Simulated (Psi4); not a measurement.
# A workflow on C2H3ClO (acetyl chloride)

Aim: a structure relaxation (BP86/3-21G), then vibrational wavenumbers, then the energy (MP2-F12/cc-pVDZ-F12) of C2H3ClO (acetyl chloride). 

Program for the calculation: Psi4 1.11.

**What was measured.**

From NIST CCCBDB, for the gas: dipole moment 2.72 D.

The results are compared with them further down.

**1. The structure to begin with**

C2H3ClO has 7 atoms, charge 0, and is taken as a singlet. SMILES: `CC(=O)Cl`. All atoms were displaced at random from a relaxed shape. The run starts from this shape.

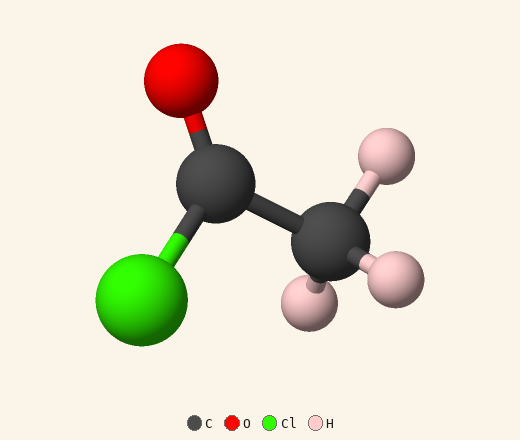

The structure, seen from a chosen angle (carbon dark grey, oxygen red, chlorine green, hydrogen pink).

**2. A geometry optimisation at BP86/3-21G (density fitting) (run 1)**

The input, c2h3clo.in:

```
memory 1600 mb

molecule system {
  C      0.050117     0.626878     0.064380
  C      0.031726    -0.831129     0.007407
  O      0.718234    -1.611167     0.484125
  Cl    -1.156279    -1.252084    -1.166177
  H      0.968952     0.893842     0.771463
  H     -0.781321     0.991965     0.559187
  H      0.275886     1.106416    -0.915161
  symmetry c1
}

set {
  basis 3-21G
  reference rks
  geom_maxiter 60
}

energy_value, wavefunction = opt("bp86", return_wfn=True)
```

Started as:

```
psi4 -n 1 c2h3clo.in c2h3clo.out
```

c2h3clo.out:

```text
Psi4 1.11 release

gradient() will perform analytic gradient computation.

   => Loading Basis Set <=

    Name: 3-21G
    Role: ORBITAL
    Keyword: BASIS

         ---------------------------------------------------------
                                   SCF
                              RKS Reference
                        1 Threads,   1525 MiB Core
         ---------------------------------------------------------

  ==> Geometry <==

    Molecular point group: c1
    Full point group: C1

    Geometry (in Angstrom), charge = 0, multiplicity = 1:

       Center              X                  Y                   Z               Mass
    ------------   -----------------  -----------------  -----------------  -----------------
         C            0.402692595987     1.511507231415     0.471576721958    12.000000000000
         C            0.384301595987     0.053500231415     0.414603721958    12.000000000000
         O            1.070809595987    -0.726537768585     0.891321721958    15.994914619570
         CL          -0.803703404013    -0.367454768585    -0.758980278042    34.968852682000
         H            1.321527595987     1.778471231415     1.178659721958     1.007825032230
         H           -0.428745404013     1.876594231415     0.966383721958     1.007825032230
         H            0.628461595987     1.991045231415    -0.507964278042     1.007825032230

  Running in c1 symmetry.

  Rotational constants: A =      0.34839  B =      0.18359  C =      0.12320 [cm^-1]
  Rotational constants: A =  10444.34968  B =   5504.00324  C =   3693.40445 [MHz]
  Nuclear repulsion =  154.346467253603720

  Charge       = 0
  Multiplicity = 1
  Electrons    = 40
  Nalpha       = 20
  Nbeta        = 20

  ==> Algorithm <==

  SCF Algorithm Type is DF.
  DIIS enabled.
  MOM disabled.
  Fractional occupation disabled.
  Guess Type is SAD.
  Energy threshold   = 1.00e-08
  Density threshold  = 1.00e-08
  Integral threshold = 1.00e-12

  ==> Primary Basis <==

  Basis Set: 3-21G
    Blend: 3-21G
    Number of shells: 28
    Number of basis functions: 46
    Number of Cartesian functions: 46
    Spherical Harmonics?: false
    Max angular momentum: 1

  ==> DFT Potential <==

   => LibXC <=

    Version 7.1.2

   => Composite Functional: BP86 <=

    BP86 GGA Exchange-Correlation Functional

    Deriv               =              1
    GGA                 =           TRUE
    Meta                =          FALSE

    Exchange Hybrid     =          FALSE
    MP2 Hybrid          =          FALSE

   => Exchange Functionals <=

    1.0000     XC_GGA_X_B88

   => Correlation Functionals <=

    1.0000     XC_GGA_C_P86

   => LibXC Density Thresholds  <==

    XC_GGA_C_P86:  1.00E-15
    XC_GGA_X_B88:  1.00E-15

   => Molecular Quadrature <=

    Radial Scheme          =       TREUTLER
    Pruning Scheme         =           NONE
    Nuclear Scheme         =       TREUTLER

    Blocking Scheme        =         OCTREE
    BS radius alpha        =              1
    Pruning alpha          =              1
    Radial Points          =             75
    Spherical Points       =            302
    Total Points           =         148284
    Total Blocks           =           1188
    Max Points             =            256
    Max Functions          =             44
    Weights Tolerance      =       1.00E-15

   => Loading Basis Set <=

    Name: (3-21G AUX)
    Role: JKFIT
    Keyword: DF_BASIS_SCF

  ==> Integral Setup <==

  DFHelper Memory: AOs need 0.010 GiB; user supplied 0.962 GiB.
  SCF_SUBTYPE=INCORE selected. In-core MEM_DF algorithm will be used.
  Using in-core AOs.

  ==> MemDFJK: Density-Fitted J/K Matrices <==

    J tasked:                   Yes
    K tasked:                    No
    wK tasked:                   No
    Memory [MiB]:               984
    Algorithm:                 Core
    Schwarz Cutoff:           1E-12
    Mask sparsity (%):       1.9849
    Fitting Condition:        1E-10

   => Auxiliary Basis Set <=

  Basis Set: (3-21G AUX)
    Blend: DEF2-UNIVERSAL-JKFIT
    Number of shells: 131
    Number of basis functions: 486
    Number of Cartesian functions: 486
    Spherical Harmonics?: false
    Max angular momentum: 4

  Cached 100.0% of DFT collocation blocks in 0.156 [GiB].

  Minimum eigenvalue in the overlap matrix is 1.4271633791E-02.
  Reciprocal condition number of the overlap matrix is 3.3631560667E-03.
    Using symmetric orthogonalization.

  ==> Pre-Iterations <==

  SCF Guess: Superposition of Atomic Densities via on-the-fly atomic UHF (no occupation information).

   -------------------------
    Irrep   Nso     Nmo
   -------------------------
     A         46      46
   -------------------------
    Total      46      46
   -------------------------

  ==> Iterations <==

                           Total Energy        Delta E     RMS |[F,P]|

[... 3 lines left out ...]
   @DF-RKS iter   3:  -610.32144881581280   -4.62129e-01   8.19970e-03 ADIIS/DIIS
[... 6 lines left out ...]
   @DF-RKS iter  10:  -610.38711666667234   -2.97632e-10   1.55997e-07 DIIS
[... 41 lines left out ...]
    One-Electron Energy =               -1145.6253488014885988
[... 20 lines left out ...]
 Dipole Y            :         -4.6394738            5.6259457            0.9864719
[... 224 lines left out ...]
    Weights Tolerance      =       1.00E-15
[... 63 lines left out ...]
   @DF-RKS iter   5:  -610.42264976452975   -5.52647e-05   6.33840e-05 DIIS
[... 12 lines left out ...]
    Final Occupation by Irrep:
[... 14 lines left out ...]
    VV10 Nonlocal Energy =                  0.0000000000000000
[... 116 lines left out ...]
	Measures of convergence in internal coordinates in au.
[... 123 lines left out ...]
   @DF-RKS iter   2:  -610.41754949088454    7.81477e-03   3.00456e-03 ADIIS/DIIS
[... 6 lines left out ...]
   @DF-RKS iter   9:  -610.42645444846903   -3.54703e-11   4.30624e-08 DIIS
[... 20 lines left out ...]
    Two-Electron Energy =                 419.7381490523334833
[... 20 lines left out ...]
 Dipole Z            :         -2.0265889            2.3851791            0.3585902
[... 212 lines left out ...]
                           Total Energy        Delta E     RMS |[F,P]|
[... 7 lines left out ...]
   @DF-RKS iter   6:  -610.42638549486355   -5.35952e-07   2.19649e-06 DIIS
[... 17 lines left out ...]
  @DF-RKS Final Energy:  -610.42638550068932
[... 9 lines left out ...]
    Total Energy =                       -610.4263855006893209
[... 120 lines left out ...]
	   Step    Total Energy     Delta E     Max Force     RMS Force      Max Disp      RMS Disp
[... 113 lines left out ...]
   @DF-RKS iter   3:  -610.42793767073033   -8.74734e-05   4.48227e-05 DIIS
[... 6 lines left out ...]
  Energy and wave function converged.
[... 20 lines left out ...]
    Empirical Dispersion Energy =           0.0000000000000000
[... 115 lines left out ...]
	                                 ==> Convergence Check <==
[... 118 lines left out ...]
   @DF-RKS iter   1:  -610.42789239121032    2.51923e-03   4.47098e-04 ADIIS/DIIS
[... 6 lines left out ...]
   @DF-RKS iter   8:  -610.42814833705938   -5.40012e-11   3.24017e-08 DIIS
[... 20 lines left out ...]
    Two-Electron Energy =                 418.6601144690393994
[... 20 lines left out ...]
 Dipole Z            :         -1.9012391            2.3411172            0.4398781
[... 201 lines left out ...]
                           Total Energy        Delta E     RMS |[F,P]|
[... 7 lines left out ...]
   @DF-RKS iter   6:  -610.42820112050265   -5.64376e-09   4.08900e-07 DIIS
[... 20 lines left out ...]
    Nuclear Repulsion Energy =            142.9155296653114249
[... 20 lines left out ...]
 Dipole X            :         -1.8937129            2.3462388            0.4525258
[... 107 lines left out ...]
	  Convergence Criteria     1.00e-06 *    3.00e-04 *             o    1.20e-03 *             o
[... 101 lines left out ...]
   @DF-RKS iter   4:  -610.42820451248053   -7.48847e-07   4.33511e-06 DIIS
[... 17 lines left out ...]
  @DF-RKS Final Energy:  -610.42820453161107
[... 9 lines left out ...]
    Total Energy =                       -610.4282045316110725
[... 120 lines left out ...]
	   Step    Total Energy     Delta E     Max Force     RMS Force      Max Disp      RMS Disp
[... 102 lines left out ...]
   @DF-RKS iter   3:  -610.42820552645708   -1.91785e-06   4.84747e-06 DIIS
[... 17 lines left out ...]
  @DF-RKS Final Energy:  -610.42820555378148
[... 9 lines left out ...]
    Total Energy =                       -610.4282055537814813
[... 120 lines left out ...]
	   Step    Total Energy     Delta E     Max Force     RMS Force      Max Disp      RMS Disp
[... 102 lines left out ...]
   @DF-RKS iter   3:  -610.42820631358143   -3.22934e-08   5.20963e-06 DIIS
[... 38 lines left out ...]
  @DF-RKS Final Energy:  -610.42820634266513
[... 9 lines left out ...]
    Total Energy =                       -610.4282063426651348
[... 1 line left out ...]
Computation Completed

Properties will be evaluated at   0.000000,   0.000000,   0.000000 [a0]

Properties computed using the SCF density matrix

 Multipole Moments:

 ------------------------------------------------------------------------------------
     Multipole            Electronic (a.u.)      Nuclear  (a.u.)        Total (a.u.)
 ------------------------------------------------------------------------------------

 L = 1.  Multiply by 2.5417464519 to convert [e a0] to [Debye]
 Dipole X            :         -1.8979235            2.3600932            0.4621696
 Dipole Y            :         -4.5569438            5.8084833            1.2515396
 Dipole Z            :         -1.8688642            2.3336521            0.4647879
 Magnitude           :                                                    1.4127915

 ------------------------------------------------------------------------------------

	total time  =          3 seconds =       0.05 minutes

         ------------------------------------------------------------
                                   SCF GRAD
         ------------------------------------------------------------

  ==> Geometry <==

    Molecular point group: c1
    Full point group: C1

    Geometry (in Angstrom), charge = 0, multiplicity = 1:

       Center              X                  Y                   Z               Mass
    ------------   -----------------  -----------------  -----------------  -----------------
         C            0.537952013604     1.579278982612     0.547218194675    12.000000000000
         C            0.522264980374     0.082428604184     0.439612168980    12.000000000000
         O            1.183723719583    -0.794798887101     0.936347944017    15.994914619570
         CL          -0.950887972513    -0.374829958916    -0.815585125873    34.968852682000
         H            1.342637286605     1.900743291292     1.228502632459     1.007825032230
         H           -0.443376376569     1.922426705788     0.917262473397     1.007825032230
         H            0.683650429993     2.010801896328    -0.457668185021     1.007825032230

  Nuclear repulsion =  142.800177292751556

   => Molecular Quadrature <=

    Radial Scheme          =       TREUTLER
    Pruning Scheme         =           NONE
    Nuclear Scheme         =       TREUTLER

    Blocking Scheme        =         OCTREE
    BS radius alpha        =              1
    Pruning alpha          =              1
    Radial Points          =             75
    Spherical Points       =            302
    Total Points           =         148455
    Total Blocks           =           1189
    Max Points             =            256
    Max Functions          =             44
    Weights Tolerance      =       1.00E-15

  -Total Gradient:
     Atom            X                  Y                   Z
    ------   -----------------  -----------------  -----------------
       1       -0.000046043710     0.000165955979    -0.000050830586
       2        0.000028796235     0.000025735225    -0.000021411956
       3        0.000039041442    -0.000090114718     0.000071966705
       4       -0.000045306639    -0.000031902257    -0.000046613378
       5        0.000025320543     0.000002229439     0.000025662546
       6        0.000019883189    -0.000022899590     0.000020127760
       7       -0.000016628947    -0.000013024725     0.000006675644

	total time  =          1 seconds =       0.02 minutes

    			-----------------------------------------

    			 OPTKING 3.0: for geometry optimizations

    			        with contributions from

    			-----------------------------------------

	                            ===> Fragment 1 <==

	 Z (Atomic Numbers)          Masses                          Geom
	       6.000000            12.000000          1.01658197  2.98440475  1.03409252
	       6.000000            12.000000          0.98693778  0.15576749  0.83074660
	       8.000000            15.994915          2.23691364 -1.50195222  1.76944117
	      17.000000            34.968853         -1.79691784 -0.70832597 -1.54123252
	       1.000000             1.007825          2.53721676  3.59188426  2.32153352
	       1.000000             1.007825         -0.83785992  3.63285997  1.73337486
	       1.000000             1.007825          1.29191208  3.79986488 -0.86486753

	 - Coordinate -           - BOHR/RAD -       - ANG/DEG -
	 R(1,2)           =         2.836092           1.500795
	 R(1,5)           =         2.082994           1.102273
	 R(1,6)           =         2.085292           1.103489
[... 17 lines of this table left out ...]
	 D(4,2,1,7)       =        -1.014041         -58.100269

	        --- Internal Coordinate Step in ANG or DEG, aJ/ANG or AJ/DEG ---
	-------------------------------------------------------------------------------
	           Coordinate      Previous         Force          Change          New
	           ----------      --------        ------          ------        ------
	               R(1,2)       1.50080       -0.00089       -0.00002       1.50077
	               R(1,5)       1.10227       -0.00029       -0.00003       1.10224
	               R(1,6)       1.10349        0.00017       -0.00009       1.10340
[... 17 lines of this table left out ...]
	           D(4,2,1,7)     -58.10027       -0.00000       -0.32290     -58.42317
	-------------------------------------------------------------------------------

	                                 ==> Convergence Check <==

	Measures of convergence in internal coordinates in au.

	Criteria marked as inactive (o), active & met (*), and active & unmet ( ).

	----------------------------------------------------------------------------------------------
	   Step    Total Energy     Delta E     Max Force     RMS Force      Max Disp      RMS Disp
	----------------------------------------------------------------------------------------------
	  Convergence Criteria     1.00e-06 *    3.00e-04 *             o    1.20e-03 *             o
	----------------------------------------------------------------------------------------------
	    10    -610.42820634   -7.89e-07 *    1.17e-04 *    4.29e-05 o    6.54e-03      3.10e-03 o  ~
	----------------------------------------------------------------------------------------------

Next Geometry in Ang
	Fragment 1 (Ang)

	    C   0.5377711753   1.5792012793   0.5473940961
	    C   0.5223514324   0.0824056213   0.4393177009
	    O   1.1858187032  -0.7945346131   0.9338117864
	   Cl  -0.9531614843  -0.3749645053  -0.8126111618
	    H   1.3407160859   1.9005389314   1.2307366109
	    H  -0.4445050974   1.9228382746   0.9141801318
	    H   0.6869732659   2.0105656461  -0.4571390617

    Final optimized geometry and variables:
    Molecular point group: c1
    Full point group: C1

    Geometry (in Angstrom), charge = 0, multiplicity = 1:

    C            0.537952013604     1.579278982612     0.547218194675
    C            0.522264980374     0.082428604184     0.439612168980
    O            1.183723719583    -0.794798887101     0.936347944017
    CL          -0.950887972513    -0.374829958916    -0.815585125873
    H            1.342637286605     1.900743291292     1.228502632459
    H           -0.443376376569     1.922426705788     0.917262473397
    H            0.683650429993     2.010801896328    -0.457668185021

    Psi4 run time: 0:00:53.45

[set-up sections that repeat, and orbital energies of the middle runs, are left out above]
```

Standard output:

```text
Optimizer: Optimization complete!
```

It took 56 s on 1 thread of Intel Xeon Platinum 8259CL at 2.50GHz (Skylake/Cascade Lake), shared host; peak memory 0.41 GiB.

Step by step:

| step | energy from the first frame kept (eV) | largest force (eV/Å) |
| --- | --- | --- |
| 0 | 0.0000 | 8.1895 |
| 1 | -0.9670 | 1.5479 |
| 2 | -1.0704 | 1.2284 |
| 3 | -1.0686 | 1.0360 |
| 4 | -1.1109 | 0.5338 |
| 5 | -1.1165 | 0.2034 |
| 6 | -1.1180 | 0.0298 |
| 7 | -1.1181 | 0.0161 |
| 8 | -1.1181 | 0.0051 |
| 9 | -1.1181 | 0.0092 |

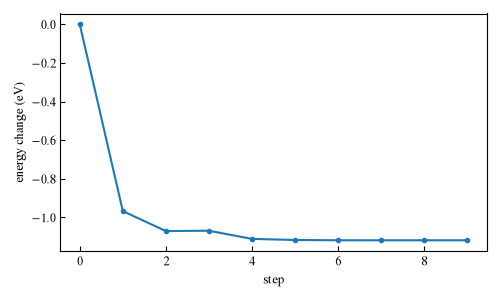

Energy along the run.

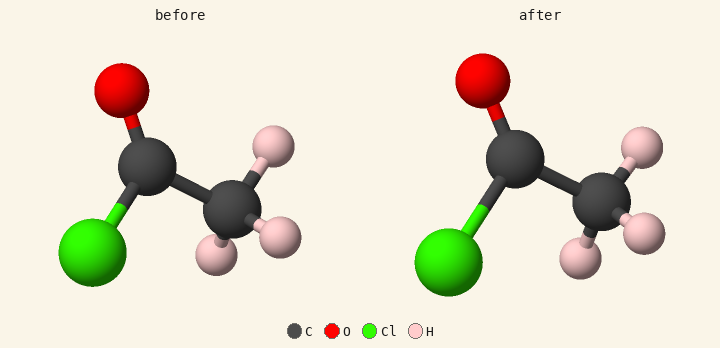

Before and after, at one scale.

After the run. Bond lengths: C1–C2 1.501 Å, C2–O3 1.206 Å, C2–Cl4 1.989 Å, C1–H5 1.102 Å, C1–H6 1.103 Å, C1–H7 1.103 Å. Angles: C1–C2–O3 133.7°, C1–C2–Cl4 106.4°, O3–C2–Cl4 119.9°, C2–C1–H5 110.0°, C2–C1–H6 109.0°, C2–C1–H7 109.0°, H5–C1–H6 110.6°, H5–C1–H7 110.6°, H6–C1–H7 107.5°.

[end of part 1 of 2]
